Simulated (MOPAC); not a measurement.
# C6H6 (fulvene): PM6

Aim: the adiabatic ionisation energy of C6H6 (fulvene) at PM6, from 2 runs. 

The calculation is run with MOPAC 23.2.5.

2 further runs of the same task are left out: 1 that didn't finish, 1 set aside as unsound or not needed.

**Measured values to compare with.**

From NIST CCCBDB, for the gas: dipole moment 0.42 D.

How close the calculation comes is told below.

### Step 1. Starting point

C6H6: 12 atoms, total charge 0, spin state singlet. SMILES: `C=C1C=CC=C1`. All atoms were displaced at random from a relaxed shape. The run starts from this shape.

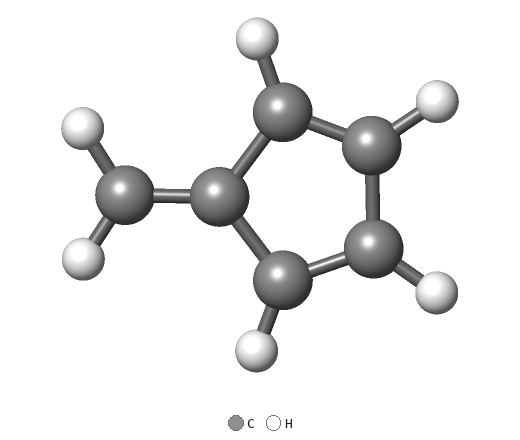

The structure, seen from a chosen angle (carbon grey, hydrogen white).

### Step 2. A structure relaxation at PM6

input.mop

```
PM6 GRADIENTS BONDS CYCLES=300 DISP GNORM=0.01 THREADS=1 AUX(PRECISION=6)
C6H6 optimise

C     -0.835339    -1.579515     0.906044
C     -0.288306    -0.538656     0.295567
C      0.674645     0.431402     0.903778
C      0.953493     1.319335    -0.044219
C      0.261554     1.007628    -1.280733
C     -0.477376    -0.109595    -1.094365
H     -1.472533    -2.276650     0.394046
H     -0.601244    -1.849496     1.955421
H      1.011267     0.393343     1.936937
H      1.635873     2.193826     0.071896
H      0.337738     1.560199    -2.202968
H     -1.107680    -0.633969    -1.771361
```

Command:

```bash
$ mopac input.mop
```

input.out:

```text
MOPAC v23.2.5
PM6 CALCULATION RESULTS
[...]
 *  GNORM      - EXIT WHEN GRADIENT NORM DROPS BELOW 0.010
[...]
           Empirical Formula: C6 H6  =    12 atoms
      MOLECULAR POINT GROUP   :   C2v
[...]
 CYCLE:     1 TIME:   0.008 TIME LEFT:  2.00D  GRAD.:   101.031 HEAT:  56.54447
[...]
 CYCLE:    60 TIME:   0.000 TIME LEFT:  2.00D  GRAD.:     0.025 HEAT:  53.69978
[...]
     SCF FIELD WAS ACHIEVED
[...]
                              SUM =         53.69978 KCAL/MOL = FINAL HEAT OF FORMATION
          TOTAL ENERGY            =       -814.38168 EV
          ELECTRONIC ENERGY       =      -3246.36883 EV
          CORE-CORE REPULSION     =       2431.98715 EV
          COSMO AREA              =        123.65 SQUARE ANGSTROMS
          COSMO VOLUME            =        112.53 CUBIC ANGSTROMS
          GRADIENT NORM           =          0.02548          =       0.00735 PER ATOM
          IONIZATION POTENTIAL    =          9.404243 EV
          HOMO LUMO ENERGIES (EV) =         -9.404 -0.560
          NO. OF FILLED LEVELS    =         15
          MOLECULAR WEIGHT        =         78.1134         POINT GROUP:  C2v
[...]
                             CARTESIAN COORDINATES
   1    C       -0.830532108    -1.607732910     0.915261581
   2    C       -0.281849600    -0.553329343     0.314835305
   3    C        0.664081789     0.438528125     0.905950425
   4    C        0.977876906     1.349613132    -0.044582335
   5    C        0.261725994     1.008377500    -1.298522676
   6    C       -0.478833126    -0.106235991    -1.095501233
   7    H       -1.511117747    -2.285040535     0.418301028
   8    H       -0.638244295    -1.869129186     1.946607449
   9    H        1.000478748     0.381323710     1.922956771
  10    H        1.630155558     2.199660418     0.035497446
  11    H        0.356077218     1.592488501    -2.195356766
  12    H       -1.116084036    -0.627291260    -1.783281853
[...]
              NET ATOMIC CHARGES AND DIPOLE CONTRIBUTIONS
  ATOM NO.   TYPE          CHARGE      No. of ELECS.   s-Pop       p-Pop
    1          C          -0.334043        4.3340     1.12452     3.20953
    2          C           0.074280        3.9257     1.09464     2.83108
    3          C          -0.196170        4.1962     1.11979     3.07639
    4          C          -0.137965        4.1380     1.11701     3.02095
    5          C          -0.137935        4.1379     1.11701     3.02093
    6          C          -0.196183        4.1962     1.11975     3.07643
    7          H           0.159795        0.8402     0.84021
    8          H           0.159807        0.8402     0.84019
    9          H           0.155440        0.8446     0.84456
   10          H           0.148772        0.8512     0.85123
   11          H           0.148773        0.8512     0.85123
   12          H           0.155431        0.8446     0.84457
 DIPOLE           X         Y         Z       TOTAL
 POINT-CHG.    -0.081    -0.156     0.089     0.196
 HYBRID        -0.029    -0.055     0.031     0.070
 SUM           -0.109    -0.211     0.120     0.266
[...]
 * JOB ENDED NORMALLY *
[...]
```

Wall time 0.28 s (1 thread of Arm Neoverse N1, shared host).

Step by step:

```csv
step,energy from the first frame kept (eV),largest force (eV/Å)
0,0.0000,3.1029
3,-0.1034,0.7344
6,-0.1185,0.3191
9,-0.1225,0.1065
12,-0.1230,0.0994
15,-0.1233,0.0126
18,-0.1233,0.0100
21,-0.1233,0.0048
24,-0.1233,0.0024
27,-0.1233,0.0016
30,-0.1234,0.0016
33,-0.1234,0.0010
36,-0.1234,0.0025
39,-0.1234,0.0008
42,-0.1234,0.0037
45,-0.1234,0.0005
48,-0.1234,0.0006
51,-0.1234,0.0005
54,-0.1234,0.0006
57,-0.1234,0.0005
59,-0.1234,0.0007
```

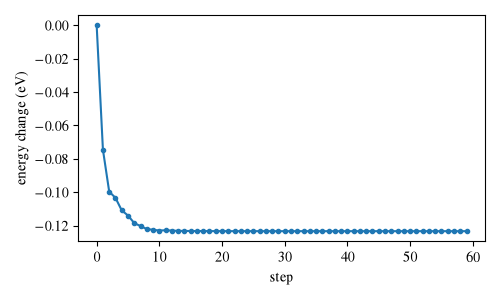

Energy along the run.

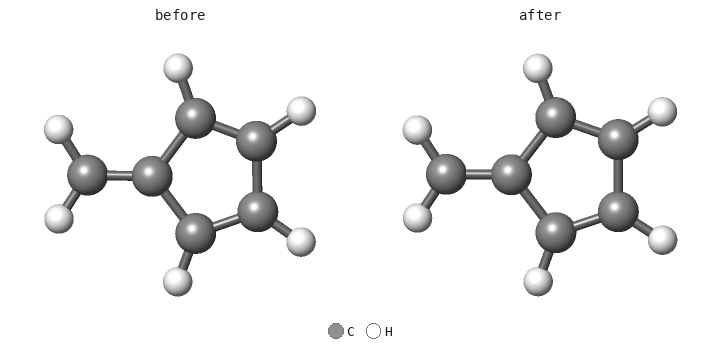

Before and after, at one scale.

After the run. Bond lengths: C1–C2 1.332 Å, C2–C3 1.493 Å, C3–C4 1.354 Å, C4–C5 1.484 Å, C2–C6 1.493 Å, C5–C6 1.354 Å, C1–H7 1.081 Å, C1–H8 1.081 Å, C3–H9 1.073 Å, C4–H10 1.074 Å, C5–H11 1.074 Å, C6–H12 1.073 Å. Some angles: C1–C2–C3 127.5°, C1–C2–C6 127.5°, C3–C2–C6 105.0°, C2–C3–C4 108.4°, C3–C4–C5 109.1°, C4–C5–C6 109.1°, C2–C6–C5 108.4°, C2–C1–H7 123.2°, C2–C1–H8 123.2°, C2–C3–H9 122.6°.

### Step 3. The doublet cation: a structure relaxation at PM6

run.mop

```
PM6 DOUBLET UHF GNORM=0.05 CYCLES=300 CHARGE=1 DISP AUX(PRECISION=6) T=10M THREADS=1
C6H6

C     -0.830532 1    -1.607733 1     0.915262 1
C     -0.281850 1    -0.553329 1     0.314835 1
C      0.664082 1     0.438528 1     0.905950 1
C      0.977877 1     1.349613 1    -0.044582 1
C      0.261726 1     1.008378 1    -1.298523 1
C     -0.478833 1    -0.106236 1    -1.095501 1
H     -1.511118 1    -2.285041 1     0.418301 1
H     -0.638244 1    -1.869129 1     1.946607 1
H      1.000479 1     0.381324 1     1.922957 1
H      1.630156 1     2.199660 1     0.035497 1
H      0.356077 1     1.592489 1    -2.195357 1
H     -1.116084 1    -0.627291 1    -1.783282 1
```

Command:

```bash
$ mopac run.mop
```

run.out:

```text
MOPAC v23.2.5
PM6 CALCULATION RESULTS
[...]
 *  GNORM      - EXIT WHEN GRADIENT NORM DROPS BELOW 0.050
[...]
           Empirical Formula: C6 H6  =    12 atoms
      MOLECULAR POINT GROUP   :   C2v
[...]
 CYCLE:     1 TIME:   0.008 TIME LEFT: 10.00M  GRAD.:   172.409 HEAT:  256.1009
[...]
 CYCLE:    26 TIME:   0.008 TIME LEFT: 10.00M  GRAD.:     0.044 HEAT:  248.5419
[...]
     SCF FIELD WAS ACHIEVED
[...]
                              SUM =        248.54193 KCAL/MOL = FINAL HEAT OF FORMATION
          TOTAL ENERGY            =       -805.93252 EV
          ELECTRONIC ENERGY       =      -3225.88651 EV
          CORE-CORE REPULSION     =       2419.95399 EV
          COSMO AREA              =        124.94 SQUARE ANGSTROMS
          COSMO VOLUME            =        113.68 CUBIC ANGSTROMS
          GRADIENT NORM           =          0.04432          =       0.01279 PER ATOM
          IONIZATION POTENTIAL    =         15.400044 EV
          ALPHA SOMO LUMO (EV)    =        -15.400 -7.084
          BETA  SOMO LUMO (EV)    =        -15.737 -7.483
          NO. OF ALPHA ELECTRONS  =         15
          NO. OF BETA  ELECTRONS  =         14
          MOLECULAR WEIGHT        =         78.1134         POINT GROUP:  C2v
[...]
                             CARTESIAN COORDINATES
   1    C       -0.840380801    -1.627045580     0.926128687
   2    C       -0.286013415    -0.561038364     0.319266166
   3    C        0.645788072     0.415576441     0.902702875
   4    C        0.975455290     1.372908359    -0.096412452
   5    C        0.297936081     1.049648936    -1.283528151
   6    C       -0.480844803    -0.121439014    -1.070341251
   7    H       -1.528607102    -2.311298805     0.421814161
   8    H       -0.644395869    -1.889948627     1.969543218
   9    H        1.008420359     0.391068744     1.925439533
  10    H        1.647806452     2.220974908     0.042241973
  11    H        0.356470542     1.604345867    -2.221235682
  12    H       -1.116600242    -0.621023548    -1.794374302
[...]
              NET ATOMIC CHARGES AND DIPOLE CONTRIBUTIONS
  ATOM NO.   TYPE          CHARGE      No. of ELECS.   s-Pop       p-Pop
    1          C           0.006921        3.9931     1.15411     2.83897
    2          C          -0.233822        4.2338     1.09349     3.14033
    3          C           0.112966        3.8870     1.16446     2.72257
    4          C          -0.089803        4.0898     1.14308     2.94672
    5          C          -0.089738        4.0897     1.14308     2.94666
    6          C           0.112977        3.8870     1.16443     2.72260
    7          H           0.184141        0.8159     0.81586
    8          H           0.184140        0.8159     0.81586
    9          H           0.191712        0.8083     0.80829
   10          H           0.214407        0.7856     0.78559
   11          H           0.214398        0.7856     0.78560
   12          H           0.191701        0.8083     0.80830
 DIPOLE           X         Y         Z       TOTAL
 POINT-CHG.    -0.337    -0.650     0.370     0.820
 HYBRID        -0.027    -0.051     0.029     0.065
 SUM           -0.364    -0.702     0.399     0.885
[...]
                    (S**2)  =    0.821150
[...]
 * JOB ENDED NORMALLY *
[...]
```

Run time: 0.21 s. Hardware: 1 thread of Arm Neoverse N1, shared host.

Step by step:

```csv
step,energy from the first frame kept (eV),largest force (eV/Å)
0,0.0000,4.2821
2,-0.2950,1.2791
4,-0.3185,0.6360
6,-0.3240,0.2545
8,-0.3268,0.1777
10,-0.3271,0.1628
12,-0.3276,0.0986
14,-0.3277,0.0271
16,-0.3278,0.0080
18,-0.3278,0.0043
20,-0.3278,0.0030
22,-0.3278,0.0017
24,-0.3278,0.0009
25,-0.3278,0.0007
```

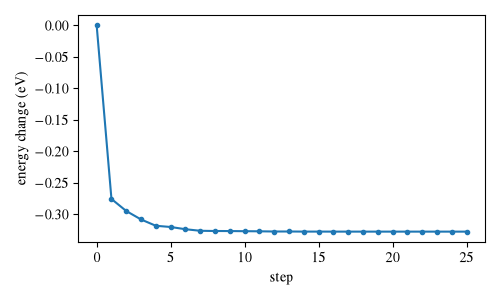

Energy along the run.

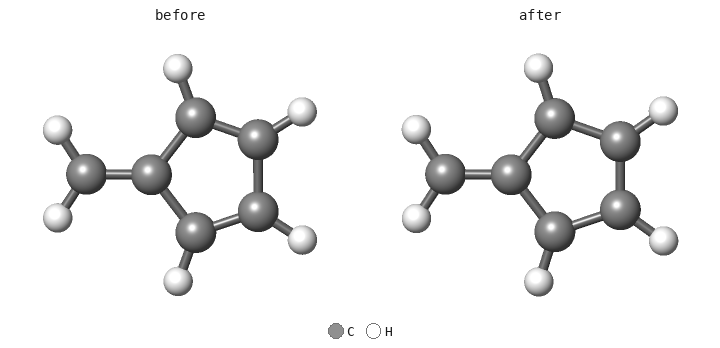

Before and after, at one scale.

After the run. Bond lengths: C1–C2 1.346 Å, C2–C3 1.471 Å, C3–C4 1.422 Å, C4–C5 1.405 Å, C2–C6 1.470 Å, C5–C6 1.422 Å, C1–H7 1.094 Å, C1–H8 1.094 Å, C3–H9 1.085 Å, C4–H10 1.091 Å, C5–H11 1.091 Å, C6–H12 1.085 Å. Some angles: C1–C2–C3 127.4°, C1–C2–C6 127.5°, C3–C2–C6 105.1°, C2–C3–C4 108.4°, C3–C4–C5 109.1°, C4–C5–C6 109.1°, C2–C6–C5 108.4°, C2–C1–H7 123.1°, C2–C1–H8 123.1°, C2–C3–H9 124.8°.

### Step 4. Results

At PM6:

| quantity | value |
| --- | --- |
| run 1, PM6: total energy at the end | -29.92797 Eh |
| run 1, PM6: dipole moment | 0.27 D |
| run 1, PM6: HOMO energy | -9.40 eV |
| run 1, PM6: LUMO energy | -0.56 eV |
| run 1, PM6: HOMO–LUMO gap | 8.84 eV |
| run 1, PM6: heat of formation | 53.7 kcal/mol |
| doublet cation: total energy at the end | -29.61747 Eh |
| doublet cation: HOMO energy (over α and β) | -15.40 eV |
| doublet cation: LUMO energy (over α and β) | -7.48 eV |
| doublet cation: heat of formation | 248.5 kcal/mol |
| doublet cation: ⟨S²⟩ | 0.821 |
| adiabatic ionisation energy (to the doublet cation, no zero-point term) | 8.449 eV |

The adiabatic ionisation energy (to the doublet cation, no zero-point term) is 8.45 eV (815 kJ/mol). The optimisation (run 1, PM6) took 59 steps and changed the energy by -0.123 eV. The measured dipole moment is 0.42 D (NIST CCCBDB); the computed value is 0.15 D (37 %) too low. The optimisation (doublet cation) took 25 steps and changed the energy by -0.328 eV.
